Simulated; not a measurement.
# SmCu (Pm-3m): the cell at rest, part 2 of 2

Task: relax SmCu (Pm-3m) tightly.

DFT LDA, scalar-relativistic, plane waves, PAW.

So far. Step 5 (The orders compared): The start carried on is the antiferromagnetic, q = (0, 0, 0.5) one. Step 6 (A coarse first look): The coarse mesh shows no gap and a pressure of -3.9 GPa.

In doubt: a part-filled 4f shell, where there is one, can sit in one of many states, so energies may not be the lowest and differences between runs may mislead; derivatives with an open 4f shell can jump between states, which bears on forces and vibrations.

### 7. Bringing the structure to rest

Harmonic phonons are second derivatives at a point where the forces vanish, and they are wanted at zero stress, so atoms and cell are relaxed first.

Input file input.yaml:

```yaml
crystal:
  lattice:
    - [3.52157544, 0.0, 0.0]
    - [0.0, 3.52157544, 0.0]
    - [0.0, 0.0, 7.04315088]
  atoms:
    - { symbol: Sm, position: [0.5, 0.5, 0.25], spin: 6.17 }
    - { symbol: Sm, position: [0.5, 0.5, 0.75], spin: -6.17 }
    - { symbol: Cu, position: [0.0, 0.0, 0.0] }
    - { symbol: Cu, position: [0.0, 0.0, 0.5] }
kpoints:
  mp_grid: { grid: [12, 12, 6] }
hamiltonian:
  xc: lda
scf:
  occupations: { method: gaussian, width: 0.1 }
output:
  forces: true
  stress: true
  eigenvalues: true
  populations: true
magnetization:
  spin_polarized: true
relax:
  adjacent_minimum: "off"
  f_tol: 0.005
  max_steps: 80
  cell: { stress_tol: 0.05 }
```

Command:

```bash
$ dft run input.yaml --threads 8 --pin off --max-ram 14336MiB --backend cpu --events-out ev --progress --plain --runs-dir out
```

Numbers of over 12 decimals in the logs are rounded to 6 here.

Output:

```text
[...]
Crystal: 4 atoms, lattice volume = 87.346 Å³
Basis set: ecut = 420 eV, 1699 PW (Γ)
Bands: 50, of which v1, the nominal top of the filled ones, is band 35 counted from 1 (34 counted from 0)
Symmetry: 16 space group operations
[...]
k-points: 112 of 864
[...]
Starting moments: Σ|m| = 12.34 μB on 2 of 4 sites
[...]
SCF iter   1: F=—  HF=-29211.943218 eV  |F-HF|=—  |Δ(HF+E_count)|=         —  Δρ=1.63e-1 (↑1.63e-1 ↓1.63e-1)  dr2=7.13e1  dr2_m=1.61e-1  M=0.000 μB ∫|m|=11.641 μB  β_m=0.30  ethr=3.10e-3  ⟨swp⟩=5.5  Hψ=20419  notcnv=0
[...]
SCF iter  16: F=-29208.403048 eV  HF=-29208.403048 eV  |F-HF|=1.51e-8  |Δ(HF+E_count)|=   7.73e-9  Δρ=2.99e-6 (↑2.99e-6 ↓2.99e-6)  dr2=1.39e-8  dr2_m=3.69e-9  M=0.000 μB ∫|m|=11.752 μB  ethr=5.42e-12  ⟨swp⟩=9.8  Hψ=27906  notcnv=0
SCF 1 converged in 16 iterations: F = -29208.403048 eV  dr2 = 1.39e-8
[...]
relax step   1: F+E_penalty+E_count = -29208.40304834 eV  Δ(F+E_penalty+E_count) = +0.000e0 eV  max|allowed force component| = 6.232e-29 eV/Å  Δτ_max = 0.0000 Å  P = -3.729 GPa  Ω = 87.346 Å³  (16 SCF iters, dr2 threshold 1.00e-7 eV, accepted)
Crystal: 4 atoms, lattice volume = 79.814 Å³
Basis set: ecut = 420 eV, 1555 PW (Γ)
[...]
SCF iter  14: F=-29208.478653 eV  HF=-29208.478653 eV  |F-HF|=1.25e-7  |Δ(HF+E_count)|=   3.29e-8  Δρ=9.12e-6 (↑9.12e-6 ↓9.12e-6)  dr2=1.21e-7  dr2_m=3.11e-8  M=0.000 μB ∫|m|=11.700 μB  ethr=2.95e-11  ⟨swp⟩=6.6  Hψ=23554  notcnv=0
SCF 2 converged in 14 iterations: F = -29208.478653 eV  dr2 = 1.21e-7
relax step   2: F+E_penalty+E_count = -29208.47865314 eV  Δ(F+E_penalty+E_count) = -7.560e-2 eV  max|allowed force component| = 5.680e-29 eV/Å  Δτ_max = 0.0000 Å  P = +1.167 GPa  Ω = 79.814 Å³  energy of the carried Pulay correction = +3.364e-3 eV  (14 SCF iters, dr2 threshold 4.00e-7 eV, accepted)
Crystal: 4 atoms, lattice volume = 81.436 Å³
Basis set: ecut = 420 eV, 1595 PW (Γ)
[...]
SCF iter  10: F=-29208.484065 eV  HF=-29208.484065 eV  |F-HF|=2.76e-9  |Δ(HF+E_count)|=  2.51e-10  Δρ=1.44e-6 (↑1.44e-6 ↓1.44e-6)  dr2=2.11e-9  dr2_m=7.10e-10  M=0.000 μB ∫|m|=11.721 μB  ethr=6.11e-11  ⟨swp⟩=2.7  Hψ=17259  notcnv=0
SCF 3 converged in 10 iterations: F = -29208.484065 eV  dr2 = 2.11e-9
relax step   3: F+E_penalty+E_count = -29208.48406465 eV  Δ(F+E_penalty+E_count) = -5.412e-3 eV  max|allowed force component| = 5.108e-29 eV/Å  Δτ_max = 0.0000 Å  P = -0.119 GPa  Ω = 81.436 Å³  energy of the carried Pulay correction = +2.615e-3 eV  (10 SCF iters, dr2 threshold 4.00e-7 eV, accepted)
[...]
relax step   4: F+E_penalty+E_count = -29208.48464451 eV  Δ(F+E_penalty+E_count) = -5.799e-4 eV  max|allowed force component| = 2.524e-29 eV/Å  Δτ_max = 0.0000 Å  P = -0.040 GPa  Ω = 81.318 Å³  energy of the carried Pulay correction = +2.669e-3 eV  (9 SCF iters, dr2 threshold 1.24e-7 eV, accepted)
[...]
relax step   5: F+E_penalty+E_count = -29208.48487329 eV  Δ(F+E_penalty+E_count) = -2.288e-4 eV  max|allowed force component| = 9.861e-32 eV/Å  Δτ_max = 0.0000 Å  P = -0.002 GPa  Ω = 81.254 Å³  energy of the carried Pulay correction = +2.699e-3 eV  (10 SCF iters, dr2 threshold 2.34e-8 eV, accepted)
[...]
SCF iter  10: F=-29208.482303 eV  HF=-29208.482303 eV  |F-HF|=7.28e-12  |Δ(HF+E_count)|=  3.64e-11  Δρ=4.37e-8 (↑4.37e-8 ↓4.37e-8)  dr2=2.98e-12  dr2_m=4.90e-13  M=0.000 μB ∫|m|=11.730 μB  ethr=1.00e-12  ⟨swp⟩=3.7  Hψ=20206  notcnv=0
SCF 6 converged in 10 iterations: F = -29208.482303 eV  dr2 = 2.98e-12
relax step   6: F+E_penalty+E_count = -29208.48230306 eV  Δ(F+E_penalty+E_count) = +2.570e-3 eV  max|allowed force component| = 5.073e-29 eV/Å  Δτ_max = 0.0000 Å  P = -0.009 GPa  Ω = 81.254 Å³  stress off target by 2.11e-2 GPa  SCF on the basis re-selected at this cell (its energy is not comparable with the rows above)  (10 SCF iters)
basis re-selected at this cell: Δ(F+E_penalty+E_count) = +2.570e-3 eV, ΔP = -0.007 GPa vs the last step (what re-selecting the basis moved, of the pressure what is left beyond the Pulay correction that the steps carried, after the strain that the cell walked since its last selection, with what the two solves' SCF thresholds leave and, on support functions, any second-order correction that the steps lacked; it is no m [...]
SCF converged after 10 iterations
Magnetization: 0.0000 μB (35.0000 up, 35.0000 down)
Absolute magnetization: 11.7437 μB (∫|ρ↑−ρ↓|, with the PAW one-centre terms)
[...]
Per-site moments (μB) at R_I (Å): [(5.583048, 1.228307), (-5.583048, 1.228307), (6.649175115604214e-17, 1.228307), (-5.2620895346230846e-17, 1.228307)]
Free energy (F): -29208.482303 eV
[...]
Internal energy: -29208.393098 eV  (E = F + TS)
E sigma→0 (E₀):  -29208.437701 eV
Entropy (-TS):   -0.089205 eV (-22.301 meV/atom)
Fermi energy:    14.427218 eV
[...]
--- Stress (GPa, compression-positive) ---
       -0.021066       0.000000       0.000000
        0.000000      -0.021066       0.000000
        0.000000       0.000000       0.014145
  P = ⅓ Tr σ = -0.0093 GPa (-0.093 kbar)
--- Band table (eV; the first three rows and the last of 224) ---
  k-point 0 ↑: bands = [... 31 lower, 14.3042, 14.3042, 14.3356, 14.3775, 14.3775, 14.8628, 15.3613, 15.6311, ... 11 higher]
  k-point 1 ↑: bands = [... 31 lower, 14.3032, 14.3032, 14.3356, 14.3743, 14.3743, 14.8661, 15.3855, 15.6311, ... 11 higher]
  k-point 2 ↑: bands = [... 31 lower, 14.3010, 14.3354, 14.3684, 14.3684, 14.4761, 14.8727, 15.3715, 15.6310, ... 11 higher]
  k-point 111 ↓: bands = [... 31 lower, 14.0112, 14.0574, 14.2465, 14.2465, 14.3102, 14.4824, 14.8284, 14.8284, ... 11 higher]
--- Relaxed structure (5 steps of the walk, 5 accepted, 1 SCFs on fresh bases) ---
  F+E_penalty+E_count = -29208.48230306 eV   max|allowed force component| = 5.073e-29 eV/Å   (the final SCF, on the basis selected at the relaxed cell)
  cell:  # Å, volume = 81.2535 Å³
    - [3.404629, 0, 0.0]
    - [0, 3.404629, 0.0]
    - [0.0, 0.0, 7.009751]
  atoms:
    - { symbol: Sm, position: [0.5, 0.5, 0.25] }
    - { symbol: Sm, position: [0.5, 0.5, 0.75] }
    - { symbol: Cu, position: [0, 0, 0.0] }
    - { symbol: Cu, position: [0, 0, 0.5] }
--- Löwdin populations: 4 sites ---
  site symbol       q [e]    m [muB]
     0     Sm     16.4843     5.9302
     1     Sm     16.4843    -5.9302
     2     Cu     18.4476    -0.0000
     3     Cu     18.4476    -0.0000
  spilling = 0.001947 (of n_electrons = 70.000000)
```

It took 80 s on 8 threads of Arm Neoverse N1, shared host; peak memory 1.1 GiB; 9.7 min of CPU time.

Relaxation path:

```
step  energy less that of the first step (eV)  largest force component (eV/Å)  pressure (GPa)  volume (Å³)
   1                                   0.0000                          0.0000           -3.73        87.35
   2                                  -0.0756                          0.0000            1.17        79.81
   3                                  -0.0810                          0.0000           -0.12        81.44
   4                                  -0.0816                          0.0000           -0.04        81.32
   5                                  -0.0818                          0.0000            0.00        81.25
  6*                                  -0.0793                          0.0000           -0.01        81.25
```

Relaxation steps marked * repeat the geometry before them on a plane-wave basis chosen anew for their cell, so energy and pressure can jump there.

Forces are held to the 16 operations that the run works with; a distortion that breaks them can't arise in this run.

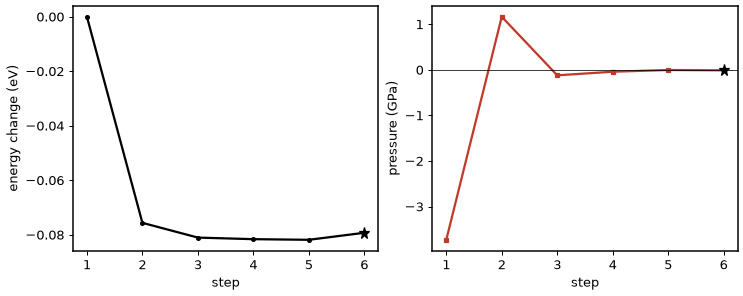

Energy and pressure along the relaxation. Stars mark steps on a basis chosen anew.

| cell as run | before | after | change |
| --- | --- | --- | --- |
| a (Å) | 3.522 | 3.405 | -3.3 % |
| b (Å) | 3.522 | 3.405 | -3.3 % |
| c (Å) | 7.043 | 7.010 | -0.5 % |
| volume (Å³/atom) | 21.84 | 20.31 | -7.0 % |

Numbers from this step:

* absolute magnetization: 11.74 μB
* site moments: 5.583, -5.583, 6.65e-17, -5.26e-17 μB
* pressure: -0.009329 GPa
* volume per atom: 20.31 Å³

In this step the volume went from 21.84 to 20.31 Å³/atom.

### 8. Relaxing to small forces for the phonons

Phonons need a cell at rest on their own settings, so the relaxation is repeated with tight tolerances on forces and stress on the k mesh and occupations of the first response run.

input.yaml, the sections that differ from step 7:

```yaml
crystal:
  lattice:
    - [3.4046288042, 0.0, 0.0]
    - [0.0, 3.4046288042, 0.0]
    - [0.0, 0.0, 7.0097513955]
  atoms:
    - { symbol: Sm, position: [0.5, 0.5, 0.25], spin: 6.14 }
    - { symbol: Sm, position: [0.5, 0.5, 0.75], spin: -6.14 }
    - { symbol: Cu, position: [0.0, 0.0, 0.0] }
    - { symbol: Cu, position: [0.0, 0.0, 0.5] }
scf:
  occupations: { method: gaussian, width: 0.15 }
relax:
  adjacent_minimum: "off"
  f_tol: 0.001
  max_steps: 60
  cell: { stress_tol: 0.01 }
# kpoints, hamiltonian, output, magnetization: as in step 7
```

Output:

```text
[...]
Crystal: 4 atoms, lattice volume = 81.254 Å³
Basis set: ecut = 420 eV, 1595 PW (Γ)
Bands: 50, of which v1, the nominal top of the filled ones, is band 35 counted from 1 (34 counted from 0)
Symmetry: 16 space group operations
[...]
k-points: 112 of 864
[...]
atoms:
    - { symbol: Sm, position: [0.5, 0.5, 0.25] }
    - { symbol: Sm, position: [0.5, 0.5, 0.75] }
    - { symbol: Cu, position: [0, 0, 0.0] }
    - { symbol: Cu, position: [0, 0, 0.5] }
--- Löwdin populations: 4 sites ---
  site symbol       q [e]    m [muB]
     0     Sm     16.4832     5.9207
     1     Sm     16.4832    -5.9207
     2     Cu     18.4487     0.0000
     3     Cu     18.4487     0.0000
  spilling = 0.001947 (of n_electrons = 70.000000)
[key lines of the parts left out:]
SCF converged after 8 iterations
Magnetization: 0.0000 μB (35.0000 up, 35.0000 down)
Free energy (F): -29208.539061 eV
Fermi energy:    14.411795 eV
P = ⅓ Tr σ = -0.0001 GPa (-0.001 kbar)
```

The job ended after 52 s (8 threads; peak memory 1 GiB; 6.3 min of CPU time).

Little changed from the start: no atom moved by 0.005 Å and no cell edge by 0.1 %.

Numbers from this step:

| Quantity | Value |
| --- | --- |
| absolute magnetization | 11.73 μB |
| site moments | 5.580, -5.580, 9.78e-17, -8.42e-17 μB |
| pressure | -1.21e-4 GPa |
| volume per atom | 20.35 Å³ |

The forces vanish by symmetry and the pressure is 0.000 GPa, within the tolerances set. The cell now holds 20.35 Å³/atom. Within 0.01 Å the structure now has space group P4/mmm, not the Pm-3m of the start.

### 9. Outcome

| Property | Result |
| --- | --- |
| space group after relaxation (within 0.01 Å) | P4/mmm |
| lattice constant a | 3.407 Å |
| lattice constant b | 3.407 Å |
| lattice constant c | 3.507 Å |
| volume per atom | 20.4 Å³ |

What this shows: The forces vanish by symmetry and the pressure is 0.000 GPa, within the tolerances set. The cell now holds 20.35 Å³/atom. Within 0.01 Å the structure now has space group P4/mmm, not the Pm-3m of the start. The relaxation keeps the symmetry of its start, so it says nothing on stability against lower symmetry. The magnetic order is imposed (antiferromagnetic, q = (0, 0, 0.5), in the reciprocal basis of the primitive cell) and the runs use its cell of 4 atoms, a multiple of the chemical cell, so that Γ here also holds zone-boundary modes of the chemical cell; it can lower the symmetry of the database entry. The magnetic state is the one that the run reached from its starting moments; a lower one was not ruled out. The 4f shell is treated without a U, so valence and screening may be off. Spin-orbit coupling is left out, which can matter for the heavy elements here.

[Logs are printed without paths, hosts, clocks, repeated set-up lines and the standing remarks that a program may print on its own settings, such as how far it seeks lower states.]

[Hosts, paths, dates, database ids (printed as entryN), source tags and the programs' standing remarks are cut or masked in the printed files.]
